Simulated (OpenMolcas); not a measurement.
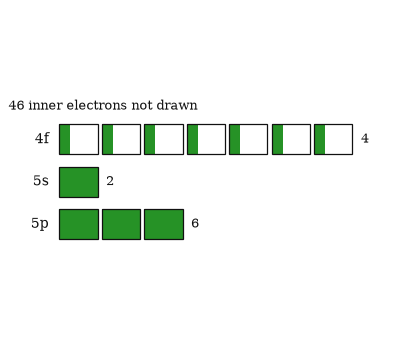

The outer shells of the leading configuration of the lowest level: a box for each of the 2l + 1 orbitals, shaded by the share of the shell that is filled, with the electron count at the right.

## Multiconfigurational calculation: Pm³⁺ (part 1 of 2)

Pm³⁺, among 8 point charges of −1 e at 2.66 Å, hexagonal bipyramid (D6h), axial distortion 1.02, whose field is part of the energies. Computed at this level: state-averaged CASSCF, active space 4 electrons in the shell 4f, basis ANO-RCC-VDZP, DKH2 scalar Hamiltonian, spin-orbit coupling by RASSI with atomic mean-field integrals (OpenMolcas).

### Output (extracts)
```
--- SEWARD ---
Basis set label: PM.ANO-RCC...7S6P4D2F1G.

      Electronic valence basis set:
      ------------------
      Associated Effective Charge  61.000000 au
      Associated Actual Charge     61.000000 au
      Nuclear Model: Point charge

      Shell  nPrim  nBasis  Cartesian Spherical Contaminant
         s      25       7        X
         p      22       6        X
         d      15       4                 X
         f      11       2                 X
         g       4       1                 X
                  Relativistic Douglas-Kroll-Hess integrals:
                    - DKH order of Hamiltonian: 2
                    - DKH order of Properties : 0
                  Atomic mean-field integrals
--- RASSCF ---
Wave function specifications:
      -----------------------------

      Number of closed shell electrons          54
      Number of electrons in active shells       4
      Max number of holes in RAS1 space          0
      Max nr of electrons in RAS3 space          0
      Number of inactive orbitals               27
      Number of active orbitals                  7
      Number of secondary orbitals              34
      Spin quantum number                      2.0
      State symmetry                             1
Orbital specifications:
      -----------------------

      Symmetry species                           1   2
                                                ag  au
      Frozen orbitals                            0   0
      Inactive orbitals                         15  12
      Active orbitals                            0   7
      RAS1 orbitals                              0   0
      RAS2 orbitals                              0   7
      RAS3 orbitals                              0   0
      Secondary orbitals                        21  13
      Deleted orbitals                           0   0
      Number of basis functions                 36  32
      Number of CSFs                            35
      Number of root(s) required                35
      Iter CI   SX   CI       RASSCF       Energy    max ROT     max BLB   max BLB  Level Ln srch  Step   QN
          iter iter root      energy       change     param      element    value   shift minimum  type update
 Nr of preliminary CI iterations:   1
      Total energies have been shifted. Add               -10000.00 au
        1   1    7    0   -15.43530355    0.00E+00   1.04E-01*  10  23 2 -2.90E-01*  0.08   0.00    SX    NO
        2   1    8    0   -15.55108964   -1.16E-01* -5.93E-02   13  21 1 -1.27E-01*  0.48   0.00    SX    NO
        3   1    7    0   -15.57561756   -2.45E-02* -2.30E-02   12  20 1  5.15E-02*  0.31   0.00    SX    NO
        4   1    7    0   -15.57926542   -3.65E-03* -1.26E-02   13  21 1 -2.49E-02*  0.39   0.00    SX    NO
        5   1    7    0   -15.58021823   -9.53E-04*  3.81E-03   12  20 1  1.22E-02*  0.35   0.68    QN   YES
        6   1    5    0   -15.58049329   -2.75E-04*  1.39E-04   10  20 2  5.05E-04*  0.36   1.01    QN   YES
        7   1    5    0   -15.58049363   -3.38E-07* -6.28E-05   10  20 2  1.48E-04*  0.36   1.32    QN   YES
        8   1    5    0   -15.58049366   -3.41E-08* -2.96E-05   13  21 1 -1.49E-05   0.36   0.97    QN   YES
        9   1    4    0   -15.58049366   -9.77E-10   7.22E-06   10  17 2 -4.49E-06   0.36   0.87    QN   YES
      Convergence after  9 iterations
       10   1    4    0   -15.58049366   -1.38E-10   7.22E-06   10  17 2 -2.19E-06   0.36   0.87    QN   YES
      Natural orbitals and occupation numbers for root  1
      sym 2:   0.541334   0.541906   0.998364   0.001636   1.000000   0.458094   0.458667
      Natural orbitals and occupation numbers for root  2
      sym 2:   0.541907   0.458093   0.999999   0.001637   0.998363   0.541334   0.458666
      Natural orbitals and occupation numbers for root  3
      sym 2:   0.476172   0.499644   0.500798   0.998146   0.500797   0.499644   0.524798
::    RASSCF root number  1 Total energy: -10015.65019308
::    RASSCF root number  2 Total energy: -10015.65019308
::    RASSCF root number  3 Total energy: -10015.65011100
::    RASSCF root number  4 Total energy: -10015.65010840
::    RASSCF root number  5 Total energy: -10015.65001513
::    RASSCF root number  6 Total energy: -10015.65001513
::    RASSCF root number  7 Total energy: -10015.64978530
::    RASSCF root number  8 Total energy: -10015.64957674
::    RASSCF root number  9 Total energy: -10015.64933829
::    RASSCF root number 10 Total energy: -10015.64933829
::    RASSCF root number 11 Total energy: -10015.64910902
::    RASSCF root number 12 Total energy: -10015.64910902
::    RASSCF root number 13 Total energy: -10015.64902484
::    RASSCF root number 14 Total energy: -10015.58091977
::    RASSCF root number 15 Total energy: -10015.58091977
::    RASSCF root number 16 Total energy: -10015.58091824
::    RASSCF root number 17 Total energy: -10015.58091824
::    RASSCF root number 18 Total energy: -10015.58078340
::    RASSCF root number 19 Total energy: -10015.58052265
::    RASSCF root number 20 Total energy: -10015.57975541
::    RASSCF root number 21 Total energy: -10015.57963495
::    RASSCF root number 22 Total energy: -10015.54137114
::    RASSCF root number 23 Total energy: -10015.54127955
::    RASSCF root number 24 Total energy: -10015.54127955
::    RASSCF root number 25 Total energy: -10015.54114739
::    RASSCF root number 26 Total energy: -10015.54114739
::    RASSCF root number 27 Total energy: -10015.54063537
::    RASSCF root number 28 Total energy: -10015.54063537
::    RASSCF root number 29 Total energy: -10015.54044752
::    RASSCF root number 30 Total energy: -10015.54033367
--- RASSCF ---
Wave function specifications:
      -----------------------------

      Number of closed shell electrons          54
      Number of electrons in active shells       4
      Max number of holes in RAS1 space          0
      Max nr of electrons in RAS3 space          0
      Number of inactive orbitals               27
      Number of active orbitals                  7
      Number of secondary orbitals              34
      Spin quantum number                      1.0
      State symmetry                             1
Orbital specifications:
      -----------------------

      Symmetry species                           1   2
                                                ag  au
      Frozen orbitals                            0   0
      Inactive orbitals                         15  12
      Active orbitals                            0   7
      RAS1 orbitals                              0   0
      RAS2 orbitals                              0   7
      RAS3 orbitals                              0   0
      Secondary orbitals                        21  13
      Deleted orbitals                           0   0
      Number of basis functions                 36  32
      Number of CSFs                           210
      Number of root(s) required               162
      Iter CI   SX   CI       RASSCF       Energy    max ROT     max BLB   max BLB  Level Ln srch  Step   QN
          iter iter root      energy       change     param      element    value   shift minimum  type update
 Nr of preliminary CI iterations:   1
        1   1    0    0-10015.48634890    0.00E+00   0.00E+00   17  30 2 -7.70E-03*  0.00   0.00    SX    NO
      Natural orbitals and occupation numbers for root  1
      sym 2:   0.534614   0.580086   0.601197   0.558730   0.601197   0.580086   0.544090
      Natural orbitals and occupation numbers for root  2
      sym 2:   0.536383   0.579018   0.592597   0.548090   0.600032   0.598661   0.545219
      Natural orbitals and occupation numbers for root  3
      sym 2:   0.536301   0.598234   0.600043   0.579706   0.592568   0.547830   0.545319
::    RASSCF root number  1 Total energy: -10015.56736796
::    RASSCF root number  2 Total energy: -10015.56734585
::    RASSCF root number  3 Total energy: -10015.56734585
::    RASSCF root number  4 Total energy: -10015.56728395
::    RASSCF root number  5 Total energy: -10015.56728395
::    RASSCF root number  6 Total energy: -10015.56719574
::    RASSCF root number  7 Total energy: -10015.56719362
::    RASSCF root number  8 Total energy: -10015.56709582
::    RASSCF root number  9 Total energy: -10015.56709582
::    RASSCF root number 10 Total energy: -10015.56700695
::    RASSCF root number 11 Total energy: -10015.56700695
::    RASSCF root number 12 Total energy: -10015.56694833
::    RASSCF root number 13 Total energy: -10015.56694789
::    RASSCF root number 14 Total energy: -10015.56694272
::    RASSCF root number 15 Total energy: -10015.56694272
::    RASSCF root number 16 Total energy: -10015.54489019
::    RASSCF root number 17 Total energy: -10015.54489019
::    RASSCF root number 18 Total energy: -10015.54483413
::    RASSCF root number 19 Total energy: -10015.54483413
::    RASSCF root number 20 Total energy: -10015.54444950
::    RASSCF root number 21 Total energy: -10015.54440602
::    RASSCF root number 22 Total energy: -10015.54379582
::    RASSCF root number 23 Total energy: -10015.54379582
::    RASSCF root number 24 Total energy: -10015.54327263
::    RASSCF root number 25 Total energy: -10015.54327263
::    RASSCF root number 26 Total energy: -10015.54307027
::    RASSCF root number 27 Total energy: -10015.53610419
::    RASSCF root number 28 Total energy: -10015.53610419
::    RASSCF root number 29 Total energy: -10015.53587988
::    RASSCF root number 30 Total energy: -10015.53579158
--- RASSCF ---
Wave function specifications:
      -----------------------------

      Number of closed shell electrons          54
      Number of electrons in active shells       4
      Max number of holes in RAS1 space          0
      Max nr of electrons in RAS3 space          0
      Number of inactive orbitals               27
      Number of active orbitals                  7
      Number of secondary orbitals              34
      Spin quantum number                      0.0
      State symmetry                             1
Orbital specifications:
      -----------------------

      Symmetry species                           1   2
                                                ag  au
      Frozen orbitals                            0   0
      Inactive orbitals                         15  12
      Active orbitals                            0   7
      RAS1 orbitals                              0   0
      RAS2 orbitals                              0   7
      RAS3 orbitals                              0   0
      Secondary orbitals                        21  13
      Deleted orbitals                           0   0
      Number of basis functions                 36  32
      Number of CSFs                           196
      Number of root(s) required               162
      Iter CI   SX   CI       RASSCF       Energy    max ROT     max BLB   max BLB  Level Ln srch  Step   QN
          iter iter root      energy       change     param      element    value   shift minimum  type update
 Nr of preliminary CI iterations:   1
        1   1    0    0-10015.41657374    0.00E+00   0.00E+00   17  30 2 -1.34E-02*  0.00   0.00    SX    NO
      Natural orbitals and occupation numbers for root  1
      sym 2:   0.378010   0.689342   0.420069   0.948870   0.420067   0.689342   0.454301
      Natural orbitals and occupation numbers for root  2
      sym 2:   0.443616   0.671141   0.746552   0.881010   0.215940   0.620561   0.421181
      Natural orbitals and occupation numbers for root  3
      sym 2:   0.351930   0.883704   0.223391   0.643773   0.727688   0.645234   0.524280
::    RASSCF root number  1 Total energy: -10015.51748116
::    RASSCF root number  2 Total energy: -10015.51744702
::    RASSCF root number  3 Total energy: -10015.51744702
::    RASSCF root number  4 Total energy: -10015.51734991
::    RASSCF root number  5 Total energy: -10015.51734991
::    RASSCF root number  6 Total energy: -10015.51724950
::    RASSCF root number  7 Total energy: -10015.51707152
::    RASSCF root number  8 Total energy: -10015.51691139
::    RASSCF root number  9 Total energy: -10015.51691139
::    RASSCF root number 10 Total energy: -10015.51663074
::    RASSCF root number 11 Total energy: -10015.51663074
::    RASSCF root number 12 Total energy: -10015.51627761
::    RASSCF root number 13 Total energy: -10015.51627318
::    RASSCF root number 14 Total energy: -10015.51582670
::    RASSCF root number 15 Total energy: -10015.51582670
::    RASSCF root number 16 Total energy: -10015.51524614
::    RASSCF root number 17 Total energy: -10015.51524614
::    RASSCF root number 18 Total energy: -10015.50198681
::    RASSCF root number 19 Total energy: -10015.50198681
::    RASSCF root number 20 Total energy: -10015.50140679
::    RASSCF root number 21 Total energy: -10015.50140328
::    RASSCF root number 22 Total energy: -10015.50140328
::    RASSCF root number 23 Total energy: -10015.49100501
::    RASSCF root number 24 Total energy: -10015.49093355
::    RASSCF root number 25 Total energy: -10015.49069803
::    RASSCF root number 26 Total energy: -10015.49069803
::    RASSCF root number 27 Total energy: -10015.49005135
::    RASSCF root number 28 Total energy: -10015.49005135
::    RASSCF root number 29 Total energy: -10015.48909222
::    RASSCF root number 30 Total energy: -10015.48909222
```

(Continued in part 2.) Outcome of the run: converged.

The OpenMolcas run behind this needed 57 s of wall time on one thread of Intel Xeon 6975P-C (Granite Rapids). Command: `OMP_NUM_THREADS=1 MOLCAS_MEM=2252 MOLCAS_PROJECT=a pymolcas a.inp > a.log`. The host was shared with other jobs.
